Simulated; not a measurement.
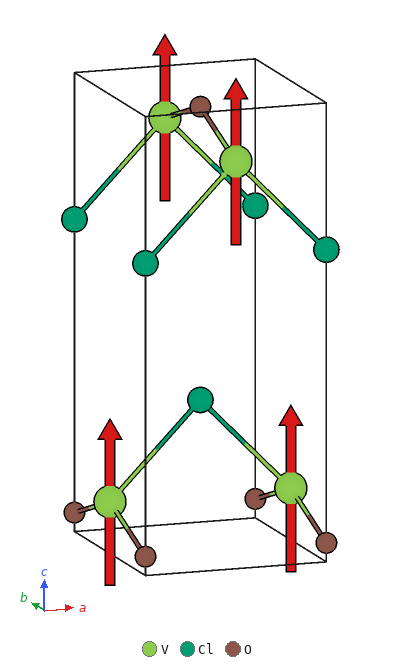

An orthographic ball-and-stick view of the structure, slightly off an axis. The simulation cell is drawn as a box. Arrows are the site magnetic moments above 0.25 μB (those induced on non-metal atoms are left out); longer means larger, and red and blue are up and down (without spin-orbit coupling the axis itself is arbitrary).

This is the state reached for VClO. All computed values are from DFT r2SCAN, scalar-relativistic, plane waves, PAW. Settings: E_cut = 500 eV, 8×8×4 k-mesh, Gaussian smearing of 0.05 eV, collinear spins.

Describe the spin arrangement.

Answer. Ferromagnetic (within this cell). Site moments: 2 V +1.5 μB. The net spin moment of the whole cell is 4.0 μB, including what lies between the atoms and on sites without an arrow.

It goes back to a structure as deposited in the Crystallography Open Database. It was relaxed at fixed volume with DFT r2SCAN, scalar-relativistic, plane waves, PAW.

The r2SCAN fixed-volume relaxation behind this (6 atoms in its input) took 1.7 min (wall time) on 4 threads of Arm Neoverse V1, with a peak memory of 0.96 GiB. The host was shared, so the time is rough. The program was a development build.
